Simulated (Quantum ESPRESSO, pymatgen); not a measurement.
# ZnO (zincite): is the PBE cell converged?

A determination of ZnO (zincite) (The Canadian Mineralogist 23 647 1985; from the Crystallography Open Database) has the symmetry P6_3mc by its coordinates and, in the standard setting, a = 3.2494 Å, c = 5.2038 Å, at 293 K. Of 2 other database entries left by a screen for date, conditions and known doubts (one for each paper, copies merged, outliers from papers on other subjects dropped), 1 agrees within 0.3 % on the edges; their volumes differ by -0.8 to 0.0 %. An edge of 3.24945 Å at 298 K is reported in arxiv:0808.0492. The database also has entries of this formula in Fm-3m and F-43m, which weren't examined. The runs start from another database entry of the same phase, one of these (a = 3.2493 Å, c = 5.2057 Å). The calculations give a static lattice, without the thermal and zero-point expansion that the measured cell holds, so a cell somewhat smaller than measured can be the better one. Before PBE is judged against this, how far do numerical settings move its result?

Calculated with Quantum ESPRESSO 7.5; plane-wave DFT, scalar-relativistic, without spin-orbit coupling; levels PBE, program as each step says.

## Step 1: Set-up

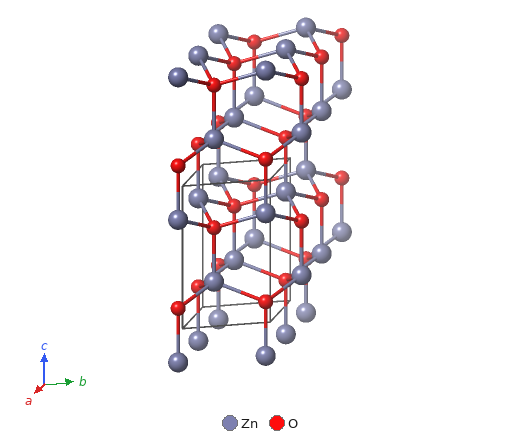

Start, viewed slightly off an axis; zinc blue, oxygen red. 3×2×2 cells are drawn. Some periodic images of atoms are drawn too.

As a file:

```cif
data_structure
_symmetry_space_group_name_H-M 'P6_3mc'
_symmetry_Int_Tables_number 186
_cell_length_a 3.2493
_cell_length_b 3.2493
_cell_length_c 5.2057
_cell_angle_alpha 90.000
_cell_angle_beta 90.000
_cell_angle_gamma 120.000
_cell_volume 47.60
loop_
_atom_site_label
_atom_site_type_symbol
_atom_site_symmetry_multiplicity
_atom_site_Wyckoff_symbol
_atom_site_fract_x
_atom_site_fract_y
_atom_site_fract_z
_atom_site_occupancy
Zn1 Zn 2 b 0.33333 0.66667 0.50000 1
O1 O 2 b 0.66667 0.33333 0.37901 1
```

## Step 2: PBE, the base run (Quantum ESPRESSO, GBRV 1.5 ultrasoft)

PBE is the base level; it sets the cell against which the other runs are read. The cutoff is 544 eV.

Contents of pw.in:

```
&control
  calculation = 'vc-relax'
  pseudo_dir = './'
  outdir = './tmp'
  disk_io = 'none'
  tstress = .true.
  tprnfor = .true.
  forc_conv_thr = 3.89e-04
  etot_conv_thr = 1.0e-4
  nstep = 60
/
&system
  ibrav = 0
  nat = 4
  ntyp = 2
  ecutwfc = 40
  ecutrho = 240
  occupations = 'smearing'
  smearing = 'fd'
  degauss = 0.00367
/
&electrons
  conv_thr = 2.0e-08
  mixing_beta = 0.4
  electron_maxstep = 120
/
&ions
/
&cell
  press_conv_thr = 0.15
/
ATOMIC_SPECIES
  Zn 65.380 zn_pbe_v1.uspp.F.UPF
  O 15.999 o_pbe_v1.2.uspp.F.UPF
CELL_PARAMETERS angstrom
  3.24930800 0.00000000 0.00000000
  -1.62465400 2.81398327 0.00000000
  0.00000000 0.00000000 5.20570900
ATOMIC_POSITIONS crystal
  Zn 0.33333333 0.66666667 0.50000000
  Zn 0.66666667 0.33333333 0.00000000
  O 0.66666667 0.33333333 0.37901000
  O 0.33333333 0.66666667 0.87901000
K_POINTS automatic
  9 9 5 0 0 0
```

On the command line:

```console
$ OMP_NUM_THREADS=1 mpirun -n 4 pw.x -nk 4 -in pw.in > pw.x.log
```

The log of the run:

```text
Program PWSCF v.7.5 starts

     This program is part of the open-source Quantum ESPRESSO suite
     for quantum simulation of materials; please cite
         "P. Giannozzi et al., J. Phys.:Condens. Matter 21 395502 (2009);
         "P. Giannozzi et al., J. Phys.:Condens. Matter 29 465901 (2017);
         "P. Giannozzi et al., J. Chem. Phys. 152 154105 (2020);
          URL
     in publications or presentations arising from this work. More details at

     Parallel version (MPI & OpenMP), running on       4 processor cores
     Number of MPI processes:                 4
     Threads/MPI process:                     1

     MPI processes distributed on     1 nodes
     28106 MiB available memory on the printing compute node when the environment starts

     Current dimensions of program PWSCF are:
     Max number of different atomic species (ntypx) = 10
     Max number of k-points (npk) =  40000
     Max angular momentum in pseudopotentials (lmaxx) =  4
     Message from routine setup:
     using ibrav=0 with symmetry is DISCOURAGED, use correct ibrav instead

     K-points division:     npool     =       4
     Subspace diagonalization in iterative solution of the eigenvalue problem:
     a serial algorithm will be used

     G-vector sticks info
     --------------------
     sticks:   dense  smooth     PW     G-vecs:    dense   smooth      PW
     Sum         625     421    121                20185    10995    1871

     Using Slab Decomposition

     bravais-lattice index     =            0
     lattice parameter (alat)  =       6.1403  a.u.
     unit-cell volume          =     321.2099 (a.u.)^3
     number of atoms/cell      =            4
     number of atomic types    =            2
     number of electrons       =        52.00
     number of Kohn-Sham states=           31
     kinetic-energy cutoff     =      40.0000  Ry
     charge density cutoff     =     240.0000  Ry
     scf convergence threshold =      2.0E-08
     mixing beta               =       0.4000
     number of iterations used =            8  plain     mixing
     energy convergence thresh.=      1.0E-04
     force convergence thresh. =      3.9E-04
     press convergence thresh. =      1.5E-01
     Exchange-correlation= SLA  PW   PBE  PBE
                           (   1   4   3   4   0   0   0)
     nstep                     =           60

     celldm(1)=   6.140302  celldm(2)=   0.000000  celldm(3)=   0.000000
     celldm(4)=   0.000000  celldm(5)=   0.000000  celldm(6)=   0.000000

     crystal axes: (cart. coord. in units of alat)
               a(1) = (   1.000000   0.000000   0.000000 )
               a(2) = (  -0.500000   0.866025   0.000000 )
               a(3) = (   0.000000   0.000000   1.602098 )

     reciprocal axes: (cart. coord. in units 2 pi/alat)
               b(1) = (  1.000000  0.577350 -0.000000 )
               b(2) = (  0.000000  1.154701  0.000000 )
               b(3) = (  0.000000 -0.000000  0.624182 )

     PseudoPot. # 1 for Zn read from file:
     ./zn_pbe_v1.uspp.F.UPF
     Pseudo is Ultrasoft, Zval = 20.0
     Generated by new atomic code, or converted to UPF format
     Using radial grid of  943 points,  6 beta functions with:
                l(1) =   0
                l(2) =   0
                l(3) =   1
                l(4) =   1
                l(5) =   2
                l(6) =   2
     Q(r) pseudized with  8 coefficients,  rinner =    1.100   1.100   1.100
                                                       1.100   1.100

     PseudoPot. # 2 for O  read from file:
     ./o_pbe_v1.2.uspp.F.UPF
     Pseudo is Ultrasoft + core correction, Zval =  6.0
     Generated by new atomic code, or converted to UPF format
     Using radial grid of  737 points,  5 beta functions with:
                l(1) =   0
                l(2) =   0
                l(3) =   1
                l(4) =   1
[...]
Q(r) pseudized with  8 coefficients,  rinner =    0.900   0.900   0.900
                                                       0.900   0.900

     atomic species   valence    mass     pseudopotential
     Zn               20.00    65.38000     Zn( 1.00)
     O                 6.00    15.99900     O ( 1.00)

     12 Sym. Ops. (no inversion) found ( 6 have fractional translation)

   Cartesian axes

     site n.     atom                  positions (alat units)
         1        Zn     tau(   1) = (  -0.0000000   0.5773503   0.8010489  )
         2        Zn     tau(   2) = (   0.5000000   0.2886751   0.0000000  )
         3        O      tau(   3) = (   0.5000000   0.2886751   0.6072111  )
         4        O      tau(   4) = (  -0.0000000   0.5773503   1.4082599  )

     number of k points=    36  Fermi-Dirac smearing, width (Ry)=  0.0037
     [... k-point list left out ...]

     Dense  grid:    20185 G-vectors     FFT dimensions: (  32,  32,  50)

     Smooth grid:    10995 G-vectors     FFT dimensions: (  25,  25,  40)

     Estimated max dynamical RAM per process >      40.81 MB

     Estimated total dynamical RAM >     148.46 MB

     Check: negative core charge=   -0.000003

     Initial potential from superposition of free atoms

     starting charge      51.9997, renormalised to      52.0000
     Starting wfcs are   34 randomized atomic wfcs

[...]
number of iterations used =            8  plain     mixing
     press convergence thresh. =      1.5E-01
     Exchange-correlation= SLA  PW   PBE  PBE
                           (   1   4   3   4   0   0   0)

     celldm(1)=   6.140302  celldm(2)=   0.000000  celldm(3)=   0.000000
     celldm(4)=   0.000000  celldm(5)=   0.000000  celldm(6)=   0.000000

     crystal axes: (cart. coord. in units of alat)
               a(1) = (   1.010583   0.000000   0.000000 )
               a(2) = (  -0.505292   0.875191   0.000000 )
               a(3) = (   0.000000   0.000000   1.630037 )

     reciprocal axes: (cart. coord. in units 2 pi/alat)
               b(1) = (  0.989528  0.571304 -0.000000 )
               b(2) = ( -0.000000  1.142608 -0.000000 )
               b(3) = ( -0.000000 -0.000000  0.613483 )

     PseudoPot. # 1 for Zn read from file:
     ./zn_pbe_v1.uspp.F.UPF
     Pseudo is Ultrasoft, Zval = 20.0
     Generated by new atomic code, or converted to UPF format
     Using radial grid of  943 points,  6 beta functions with:
[...]
Q(r) pseudized with  8 coefficients,  rinner =    1.100   1.100   1.100
                                                       1.100   1.100

     PseudoPot. # 2 for O  read from file:
     ./o_pbe_v1.2.uspp.F.UPF
     Pseudo is Ultrasoft + core correction, Zval =  6.0
     Generated by new atomic code, or converted to UPF format
     Using radial grid of  737 points,  5 beta functions with:
                l(1) =   0
                l(2) =   0
                l(3) =   1
                l(4) =   1
                l(5) =   2
     Q(r) pseudized with  8 coefficients,  rinner =    0.900   0.900   0.900
                                                       0.900   0.900

     atomic species   valence    mass     pseudopotential
     Zn               20.00    65.38000     Zn( 1.00)
     O                 6.00    15.99900     O ( 1.00)

     12 Sym. Ops. (no inversion) found ( 6 have fractional translation)

   Cartesian axes

     site n.     atom                  positions (alat units)
         1        Zn     tau(   1) = (  -0.0000000   0.5834605   0.8148135  )
         2        Zn     tau(   2) = (   0.5052916   0.2917303  -0.0002049  )
         3        O      tau(   3) = (   0.5052916   0.2917303   0.6180052  )
         4        O      tau(   4) = (  -0.0000000   0.5834605   1.4330236  )

     number of k points=    36  Fermi-Dirac smearing, width (Ry)=  0.0037
     [... k-point list left out ...]

     Dense  grid:    20941 G-vectors     FFT dimensions: (  32,  32,  50)

     Smooth grid:    11441 G-vectors     FFT dimensions: (  25,  25,  48)

     Estimated max dynamical RAM per process >      42.34 MB

     Estimated total dynamical RAM >     154.04 MB

     Check: negative core charge=   -0.000003

     Initial potential from superposition of free atoms

     starting charge      51.9997, renormalised to      52.0000
     Starting wfcs are   34 randomized atomic wfcs

[...]
per-process dynamical memory:    43.7 Mb

     Self-consistent Calculation

[...]
total energy              =    -987.83065035 Ry
[...]
iteration #  8     ecut=    40.00 Ry     beta= 0.40
     Davidson diagonalization with overlap
     ethr =  6.99E-09,  avg # of iterations =  2.0

     total cpu time spent up to now is       48.1 secs

     total energy              =    -987.83065138 Ry
     estimated scf accuracy    <       0.00000057 Ry

     iteration #  9     ecut=    40.00 Ry     beta= 0.40
     Davidson diagonalization with overlap
     ethr =  1.09E-09,  avg # of iterations =  2.0

     total cpu time spent up to now is       48.7 secs

     total energy              =    -987.83065148 Ry
     estimated scf accuracy    <       0.00000002 Ry

     iteration # 10     ecut=    40.00 Ry     beta= 0.40
     Davidson diagonalization with overlap
     ethr =  4.17E-11,  avg # of iterations =  1.8

     total cpu time spent up to now is       49.3 secs

     total energy              =    -987.83065149 Ry
     estimated scf accuracy    <          5.8E-09 Ry

     iteration # 11     ecut=    40.00 Ry     beta= 0.40
     Davidson diagonalization with overlap
     ethr =  1.12E-11,  avg # of iterations =  2.0

     total cpu time spent up to now is       49.9 secs

     total energy              =    -987.83065149 Ry
     estimated scf accuracy    <          2.7E-10 Ry

     iteration # 12     ecut=    40.00 Ry     beta= 0.40
     Davidson diagonalization with overlap
     ethr =  5.26E-13,  avg # of iterations =  2.0

     total cpu time spent up to now is       50.6 secs

     End of self-consistent calculation
     [... eigenvalues left out ...]
     the Fermi energy is     8.6136 ev

!    total energy              =    -987.83065149 Ry
     estimated scf accuracy    <          3.2E-11 Ry
     smearing contrib. (-TS)   =      -0.00000039 Ry
     internal energy E=F+TS    =    -987.83065110 Ry

     The total energy is F=E-TS. E is the sum of the following terms:
     one-electron contribution =    -816.90869551 Ry
     hartree contribution      =     429.25843915 Ry
     xc contribution           =     -99.17217534 Ry
     ewald contribution        =    -501.00821941 Ry

     convergence has been achieved in  12 iterations

     Forces acting on atoms (cartesian axes, Ry/au):

     atom    1 type  1   force =     0.00000000    0.00000000    0.00000139
     atom    2 type  1   force =    -0.00000000   -0.00000000    0.00000139
     atom    3 type  2   force =     0.00000000    0.00000000   -0.00000139
     atom    4 type  2   force =     0.00000000    0.00000000   -0.00000139

     Total force =     0.000003     Total SCF correction =     0.000000

     Computing stress (Cartesian axis) and pressure

          total   stress  (Ry/bohr**3)                   (kbar)     P=        1.80
   0.00001096  -0.00000000  -0.00000000            1.61       -0.00       -0.00
  -0.00000000   0.00001096  -0.00000000           -0.00        1.61       -0.00
  -0.00000000  -0.00000000   0.00001486           -0.00       -0.00        2.19

     Message from routine punch:
     Nothing written, as per user request (disk_io='none')

     [... timings left out ...]
=------------------------------------------------------------------------------=
   JOB DONE.
=------------------------------------------------------------------------------=
```

The job ended after 52 s (4 MPI ranks of Arm Neoverse V1, shared host; peak memory 0.32 GiB; 3.4 min of CPU time).

Relaxation path:

```tsv
step	energy less that of the first step (eV)	largest force (eV/Å)	volume (Å³)
1	0.0000	0.0728	47.60
2	-0.0304	0.0265	48.95
3	-0.0330	0.0023	49.44
4	-0.0330	0.0046	49.49
5	-0.0330	0.0060	49.48
6	-0.0330	0.0064	49.47
7	-0.0330	0.0056	49.46
8	-0.0330	0.0038	49.46
9	-0.0330	0.0014	49.45
10	-0.0330	0.0003	49.46
11	-0.0346	0.0000	49.46
```

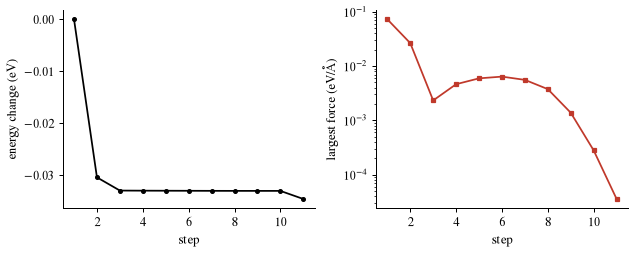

Energy and largest force along the relaxation.

```tsv
conventional cell, symmetrised	before	after	change
a (Å)	3.249	3.284	+1.1 %
b (Å)	3.249	3.284	+1.1 %
c (Å)	5.206	5.296	+1.7 %
volume (Å³/atom)	11.90	12.36	+3.9 %
```

Final coordinates:

```cif
data_structure
_symmetry_space_group_name_H-M 'P 1'
_symmetry_Int_Tables_number 1
_cell_length_a 3.2837
_cell_length_b 3.2837
_cell_length_c 5.2965
_cell_angle_alpha 90.000
_cell_angle_beta 90.000
_cell_angle_gamma 120.000
_cell_volume 49.46
loop_
_atom_site_label
_atom_site_type_symbol
_atom_site_fract_x
_atom_site_fract_y
_atom_site_fract_z
_atom_site_occupancy
Zn1 Zn 0.33333 0.66667 0.49987 1
Zn2 Zn 0.66667 0.33333 0.99987 1
O3 O 0.66667 0.33333 0.37914 1
O4 O 0.33333 0.66667 0.87914 1
```

Quantum ESPRESSO ends a cell relaxation with one calculation on a basis chosen anew, whose energy isn't comparable with those of the walk. The program keeps the symmetry of the start, so no distortion to lower symmetry was tested.

Conventional cell: a = 3.2837 Å (+1.06 %), c = 5.2965 Å (+1.78 %); volume 12.365 Å³ an atom.

PBE: volume error +3.9 %.

## Step 3: PBE, k-mesh 4×4×2

This run takes the base input with another k-mesh, to see whether the cell has converged in Brillouin-zone sampling.

Changes to pw.in since step 2:

```diff
@@ -44,2 +44,2 @@
 K_POINTS automatic
-  9 9 5 0 0 0
+  4 4 2 0 0 0
```

The log of the run:

```text
[banner, memory and clock lines left out]
Program PWSCF v.7.5 starts

          URL

     Message from routine setup:
     using ibrav=0 with symmetry is DISCOURAGED, use correct ibrav instead

     G-vector sticks info

     bravais-lattice index     =            0
     lattice parameter (alat)  =       6.1403  a.u.
     unit-cell volume          =     321.2099 (a.u.)^3
     number of atoms/cell      =            4
[...]
Total force =     0.000099     Total SCF correction =     0.000001

     Computing stress (Cartesian axis) and pressure

          total   stress  (Ry/bohr**3)                   (kbar)     P=        1.44
[...]
-0.00000000   0.00000883   0.00000000           -0.00        1.30        0.00
  -0.00000000  -0.00000000   0.00001178           -0.00       -0.00        1.73

     Message from routine punch:
     Nothing written, as per user request (disk_io='none')

     [... timings left out ...]
[key lines of the parts left out:]
!    total energy              =    -987.82853902 Ry
the Fermi energy is     8.6037 ev
convergence has been achieved in  12 iterations
```

It took 14 s on 4 MPI ranks; peak memory 0.29 GiB.

Conventional cell: a = 3.2868 Å (+1.15 %), c = 5.2868 Å (+1.60 %); volume 12.365 Å³ an atom.

PBE, k-mesh 4×4×2: volume error +3.9 %, against +3.9 % for PBE; the edges move by 0.18 % at most.

## Step 4: PBE, cutoff 735 eV

This run takes the base input with another plane-wave cutoff, for wavefunctions and density alike. Stress converges more slowly with the basis than energy does, so cells feel a low cutoff first.

Changes to pw.in since step 3:

```diff
@@ -15,4 +15,4 @@
   ntyp = 2
-  ecutwfc = 40
-  ecutrho = 240
+  ecutwfc = 54
+  ecutrho = 324
   occupations = 'smearing'
@@ -44,2 +44,2 @@
 K_POINTS automatic
-  4 4 2 0 0 0
+  9 9 5 0 0 0
```

The log of the run:

```text
[banner, memory and clock lines left out]
Program PWSCF v.7.5 starts

          URL

     Message from routine setup:
     using ibrav=0 with symmetry is DISCOURAGED, use correct ibrav instead

     G-vector sticks info

     bravais-lattice index     =            0
     lattice parameter (alat)  =       6.1403  a.u.
     unit-cell volume          =     321.2099 (a.u.)^3
     number of atoms/cell      =            4
[...]
Total force =     0.000038     Total SCF correction =     0.000000

     Computing stress (Cartesian axis) and pressure

          total   stress  (Ry/bohr**3)                   (kbar)     P=        1.08
[...]
-0.00000000   0.00000703  -0.00000000           -0.00        1.03       -0.00
  -0.00000000  -0.00000000   0.00000801           -0.00       -0.00        1.18

     Message from routine punch:
     Nothing written, as per user request (disk_io='none')

     [... timings left out ...]
[key lines of the parts left out:]
!    total energy              =    -987.83569637 Ry
the Fermi energy is     8.6461 ev
convergence has been achieved in  12 iterations
```

Run time: 86 s. Hardware: 4 MPI ranks; peak memory 0.39 GiB.

Conventional cell: a = 3.2811 Å (+0.98 %), c = 5.2941 Å (+1.73 %); volume 12.340 Å³ an atom.

PBE, cutoff 735 eV: volume error +3.7 %, against +3.9 % for PBE; the edges move by 0.08 % at most.

[end of part 1 of 2]

[Logs are printed without paths, hosts, clocks, repeated set-up lines and the standing remarks that a program may print on its own settings, such as how far it seeks lower states.]

[Hosts, paths, dates, database ids (printed as entryN), source tags and the programs' standing remarks are cut or masked in the printed files.]

[Quantum ESPRESSO's closing line is left out.]
